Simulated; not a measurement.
## Single-point calculation, with input and output: Tl$_{4}$C

System: Tl$_{4}$C (slab, 5 atoms in the cell).
Method: DFT, LDA, plane waves, PAW, no spin polarisation.

The structure derives from an entry of the Crystallography Open Database. Figures and captions count atoms from 1; the log counts them from 0 in places.

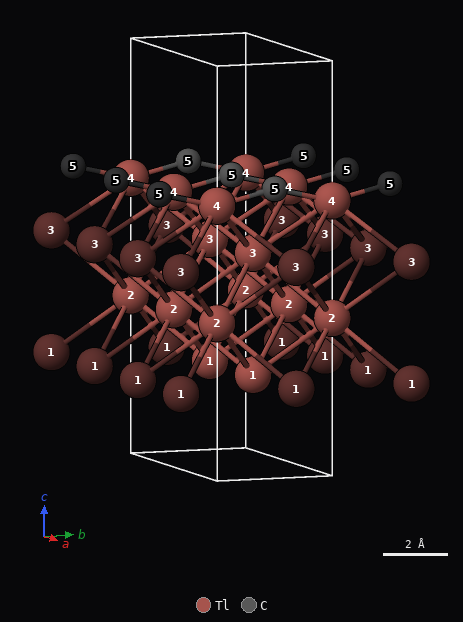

**Figure 1.** The input geometry (ball-and-stick view of the 2 × 1 repeat of the cell, with the vacuum cut short, seen slightly off an axis; neighbours outside the cell are drawn fainter; atoms are numbered from 1 in the order of the input).

Input:
```yaml
crystal:
  lattice:
    - [3.8507104429, 0.0, 0.0]
    - [0.0, 3.8507104429, 0.0]
    - [0.0, 0.0, 24.7760656643]
  atoms:
    - { symbol: Tl, position: [0.5, 0.5, 0.3430730333] }
    - { symbol: Tl, position: [0.0, 0.0, 0.4207833223] }
    - { symbol: Tl, position: [0.5, 0.5, 0.4980820583] }
    - { symbol: Tl, position: [0.0, 0.0, 0.5703402894] }
    - { symbol: C, position: [0.0, 0.5, 0.5885705011] }
kpoints:
  mp_grid: { grid: [8, 8, 1] }
hamiltonian:
  xc: lda
scf:
  occupations: { method: cold, width: 0.15 }
output:
  forces: true
  eigenvalues: true
efield:
  axis: 3
  dipole_correction: true
  ramp_width: 0.04
accuracy: medium
```

Machine: 1 thread of an x86-64 CPU, shared host.

Launch command:
```bash
dft run input.yaml --threads 1 --pin off --max-ram 3072MiB --backend cpu --events-out ev --progress --plain --runs-dir out
```

The program's output:
```
Engine: dft, x86_64-unknown-linux-gnu
Pseudopotentials: kind: paw
Pseudopotential: Tl, paw, valence charge 13, recommended cutoff 420 eV (normal), Tl.paw
Pseudopotential: C, paw, valence charge 4, recommended cutoff 420 eV (normal), C.paw
Functional definition: SPW92
  exchange = slater_x
  correlation = pw_c
Crystal: 5 atoms, lattice volume = 367.379 Å³
Basis set: ecut = 420 eV, 7243 PW (Γ)
Bands: 34, of which v1, the nominal top of the filled ones, is band 28 counted from 1 (27 counted from 0)
Symmetry: 4 space group operations
Space group: Pmm2 (ITA 25), of the structure as read, at distance tolerance 7.2e-5 Å
k-points: 25 of 64
Non-local potential: Tl, projectors of the file, l = 0: 2, l = 1: 2, l = 2: 2, l = 3: 1
Non-local potential: C, projectors of the file, l = 0: 2, l = 1: 2, l = 2: 1
PAW form: soft (Blöchl's): semilocal exchange-correlation on the pseudo side does not see the compensation charge
PAW frozen core: Tl, regenerated for the run's functional, and the local potential with it (the file was generated under x = pbe(κ = 0.804, μ = 0.2195149727645171), c = pbe(β = 0.06672455060314922))
PAW frozen core: C, regenerated for the run's functional, and the local potential with it (the file was generated under x = pbe(κ = 0.804, μ = 0.2195149727645171), c = pbe(β = 0.06672455060314922))
PAW one-centre angular grid: Tl, 590 points (default); XC on 64 Gauss nodes
PAW one-centre angular grid: C, 110 points (default); XC on 64 Gauss nodes
Initial density: superposition of atomic densities (neutral atoms: chi_scale 0, normalization atom), corrected by the library's trained network
Initial wavefunctions: pseudopotential atomic-orbital guess
Functional: x = slater, c = lda
SCF iter   1: F=—  HF=-44823.423242 eV  |F-HF|=—  |Δ(HF+E_count)|=         —  Δρ=5.39e-3  dr2=4.10e-1  ethr=1.77e-3  p=-0.170 e·Å  D=-8.39e-2 V/Å  ΔV_dip=2.08 eV  dr2_dipole=1.05e-1  V_vac-E_F(+/−)=5.57/3.49 eV  ⟨swp⟩=7.7  Hψ=4042  notcnv=0
efield: sawtooth ramp at fractional position 0.9458 (placed from the atoms, in the widest stretch of the axis that holds none; the zero of the levels goes with the place), width 0.0400; the density the first Hamiltonian is built on has a dipole p = -0.170 e·Å; the dipole correction subtracts the counter field D = -8.39e-2 V/Å, which shifts the + side's vacuum level by +2.08 eV against the − side's; the planar-averaged density in the ramp window peaks in size at 2.7e-6 e/Å³
preconditioner: auto → LDOS  [metal: Δε(μ)=0.026 eV  Ē_g=11.908 eV  σ=0.150 eV  W_gap=0.12  n_scr=50 (ndim 8)  ℏωp=14.5 eV  f_vac=0.616  D(μ)=2.41/eV (n_scr^D=8)  β→1.0]
SCF iter   2: F=—  HF=-44823.396356 eV  |F-HF|=—  |Δ(HF+E_count)|=   2.69e-2  S|Δr|=    0.00e0  Δρ=2.56e-3  dr2=2.52e-2  ethr=7.33e-4  p=-0.144 e·Å  D=-7.09e-2 V/Å  ΔV_dip=1.76 eV  dr2_dipole=1.30e-3  V_vac-E_F(+/−)=5.24/3.48 eV  ⟨swp⟩=2.3  Hψ=1757  notcnv=0  defer=11
SCF iter   3: F=—  HF=-44823.390342 eV  |F-HF|=—  |Δ(HF+E_count)|=   6.01e-3  S|Δr|=    0.00e0  Δρ=1.28e-3  dr2=6.35e-3  ethr=4.51e-5  p=-0.139 e·Å  D=-6.85e-2 V/Å  ΔV_dip=1.70 eV  dr2_dipole=1.63e-4  V_vac-E_F(+/−)=5.17/3.47 eV  ⟨swp⟩=2.0  Hψ=1529  notcnv=0  defer=11
SCF iter   4: F=—  HF=-44823.388431 eV  |F-HF|=—  |Δ(HF+E_count)|=   1.91e-3  S|Δr|=    0.00e0  Δρ=4.83e-4  dr2=1.11e-3  ethr=1.13e-5  p=-0.139 e·Å  D=-6.86e-2 V/Å  ΔV_dip=1.70 eV  dr2_dipole=6.61e-5  V_vac-E_F(+/−)=5.17/3.47 eV  ⟨swp⟩=2.2  Hψ=1320  notcnv=0  defer=11
SCF iter   5: F=—  HF=-44823.388144 eV  |F-HF|=—  |Δ(HF+E_count)|=   2.87e-4  S|Δr|=    0.00e0  Δρ=1.00e-4  dr2=5.29e-5  ethr=1.98e-6  p=-0.140 e·Å  D=-6.87e-2 V/Å  ΔV_dip=1.70 eV  dr2_dipole=3.90e-6  V_vac-E_F(+/−)=5.17/3.46 eV  ⟨swp⟩=2.0  Hψ=1472  notcnv=0  defer=11
SCF iter   6: F=—  HF=-44823.387922 eV  |F-HF|=—  |Δ(HF+E_count)|=   2.22e-4  S|Δr|=    0.00e0  Δρ=1.68e-5  dr2=1.24e-6  ethr=9.45e-8  p=-0.140 e·Å  D=-6.87e-2 V/Å  ΔV_dip=1.70 eV  dr2_dipole=1.65e-8  V_vac-E_F(+/−)=5.17/3.46 eV  ⟨swp⟩=2.0  Hψ=1530  notcnv=0  defer=10
SCF iter   7: F=—  HF=-44823.387922 eV  |F-HF|=—  |Δ(HF+E_count)|=   8.52e-8  S|Δr|=    0.00e0  Δρ=5.08e-6  dr2=1.97e-7  ethr=1.79e-10  p=-0.140 e·Å  D=-6.88e-2 V/Å  ΔV_dip=1.70 eV  dr2_dipole=6.99e-9  V_vac-E_F(+/−)=5.17/3.46 eV  ⟨swp⟩=12.2  Hψ=4779  notcnv=0
SCF iter   8: F=-44823.387922 eV  HF=-44823.387922 eV  |F-HF|=3.79e-9  |Δ(HF+E_count)|=   6.42e-8  S|Δr|=    0.00e0  Δρ=1.26e-6  dr2=2.39e-8  ethr=1.79e-10  p=-0.140 e·Å  D=-6.88e-2 V/Å  ΔV_dip=1.71 eV  dr2_dipole=3.44e-9  V_vac-E_F(+/−)=5.17/3.46 eV  ⟨swp⟩=5.0  Hψ=3264  notcnv=0
SCF 1 converged in 8 iterations: F = -44823.387922 eV  dr2 = 2.39e-8
  greatest PAW one-centre occupation: 0.964 electrons in one spin orbital (limit 2), on the Tl atom at site 0 (counted from 0), in its partial waves of l = 2
SCF converged after 8 iterations
Stability not checked: this state was not tested for a lower state beside it, because cold or Methfessel-Paxton smearing, or corrected tetrahedra, fill the levels in a way that the test cannot read (fill_not_monotonic; see scf.lower_state_search)
Free energy (F): -44823.387922 eV
Harris-Foulkes:  -44823.387922 eV  (|F-HF|=3.79e-9)
Internal energy: -44823.386541 eV  (E = F + TS)
E sigma→0 (E₀):  -44823.387461 eV
Entropy (-TS):   -0.001381 eV (-0.276 meV/atom)
Fermi energy:    0.428797 eV
Step filling:    the computed levels leave a gap of 0.0191 eV = 0.1 smearing widths at the electron count; against every level under it full and every level over it empty, smearing changes F+E_penalty+E_count by -3.000 meV and its σ→0 estimate by -2.540 meV
Dipole field:    D = -0.068894 V/Å  (p = -0.139873 e·Å, saw-weighted, corrected)
Work function:   Φ+ = 5.1675 eV   Φ− = 3.4606 eV
Levels:          The Fermi level and band energies are counted from a zero that moves with the ramp; work functions are not
--- Per-component energies (eV) ---
  E_band       = -519.126809
  E_kinetic    = 1419.526905
  E_local      = -41118.108584  (includes V_loc(G=0)·N_el)
  E_nonlocal   = 1313.450330
  E_hartree    = 19801.086383
  E_xc         = -959.607930
  E_vxc        = -626.895129  (∫ρ·V_xc dr)
  E_paw        = -39565.265477  (= ΣΔE_a)
  E_vpaw       = -1109.406372  (= ΣTr[D̂ρ^β])
  E_aug_tail   = 0.000135  (compensation charges beyond the density's cutoff)
  E_efield     = 0.004818  (sawtooth field / dipole correction)
  E_vefield    = 0.159652  (∫n·V_field dr)
  E_ewald      = 14286.030290
  E_core_change = -0.503411  (= ΣΔE_core)
  E_smearing   = -0.001381  (= −TS)
  E_closure    = 0.000000  (closes the sum)
  Σ components = -44823.387922   (vs F -44823.387922, Δ=0.00e0)
--- Forces (eV/Å), atoms counted from 1 ---
  atom   1  Tl     0.00000000     0.00000000     0.36991358
  atom   2  Tl     0.00000000     0.00000000    -0.17950336
  atom   3  Tl     0.00000000     0.00000000    -0.04638370
  atom   4  Tl     0.00000000     0.00000000     0.05177311
  atom   5  C      0.00000000     0.00000000    -0.19635164
  max |Σ_I F_I| component: 5.52e-4 eV/Å
--- Band table (eV; the first three rows and the last of 25) ---
  k-point 0: bands = ["-14.2973", "-11.8760", "-11.6083", "-11.5747", "-11.4345", "-11.4236", "-11.3742", "-11.2909", "-11.2743", "-11.2027", "-11.1546", "-11.0554", "-11.0204", "-11.0043", "-10.9257", "-10.8832", "-10.7936", "-10.7026", "-10.6862", "-10.6540", "-10.0006", "-8.6667", "-6.4848", "-3.8313", "-2.3633", "-0.8382", "-0.7966", "1.2653", "1.4606", "2.6526", "2.7043", "3.4561", "3.9719", "4.6033"]
  k-point 1: bands = ["-14.1425", "-11.9175", "-11.6503", "-11.5619", "-11.4479", "-11.3950", "-11.3670", "-11.2878", "-11.2803", "-11.2299", "-11.1618", "-11.0838", "-10.9842", "-10.9781", "-10.9367", "-10.8758", "-10.7893", "-10.7328", "-10.6601", "-10.6554", "-9.9504", "-8.5136", "-6.3236", "-3.7575", "-3.6059", "-0.8173", "-0.5836", "0.7992", "2.1188", "2.4863", "2.9034", "3.0296", "4.1471", "4.5640"]
  k-point 2: bands = ["-13.7090", "-12.0152", "-11.7438", "-11.5371", "-11.4848", "-11.3943", "-11.2957", "-11.2950", "-11.2797", "-11.2548", "-11.2362", "-11.0183", "-10.9648", "-10.9573", "-10.9427", "-10.8958", "-10.7940", "-10.7749", "-10.6461", "-10.6179", "-9.8237", "-8.0483", "-5.9158", "-5.4098", "-3.8212", "-1.2372", "-0.0117", "0.3876", "0.6674", "2.5765", "3.4822", "3.6524", "4.2467", "4.7778"]
  k-point 24: bands = ["-12.7616", "-12.1609", "-11.9395", "-11.5499", "-11.4376", "-11.4363", "-11.4332", "-11.3476", "-11.2912", "-11.2084", "-11.0990", "-11.0840", "-11.0447", "-10.9680", "-10.8508", "-10.8247", "-10.8177", "-10.7210", "-10.7113", "-10.6638", "-8.9730", "-6.4235", "-4.6036", "-4.3958", "-4.2193", "-1.9259", "-1.5393", "-0.2330", "-0.1443", "-0.0286", "1.4173", "1.7276", "2.3930", "2.6166"]
```

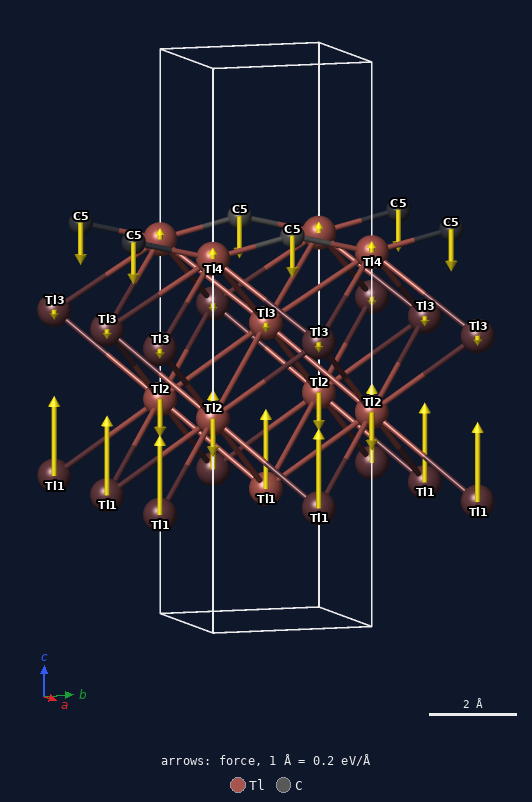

**Figure 2.** Forces on the atoms as yellow arrows (ball-and-stick view of the cell of the calculation, with the vacuum cut short, seen slightly off an axis; neighbours outside the cell are drawn fainter; atoms are numbered from 1 in the order of the input). The largest act on Tl1 (0.37 eV/Å); C5 (0.20 eV/Å); Tl2 (0.18 eV/Å). The geometry is not a stationary point of this energy.

Results in brief:

```tsv
quantity	value
outcome	converged
electrons treated	56
free energy	−44823.3879 eV
Fermi energy	0.429 eV
gap on the k-point mesh	none (metallic)
largest force (length of the vector)	0.370 eV/Å
wall time	34 s
peak memory	0.62 GiB
```

Notes:

Settings chosen away from the usual ones: hamiltonian.xc set to lda (from pbesol); scf.occupations.method set to cold (from gaussian); scf.occupations.width set to 0.15 (from 0.1); accuracy set to medium; basis.ecutwfc removed. Spin–orbit coupling is left out, which matters for Tl.
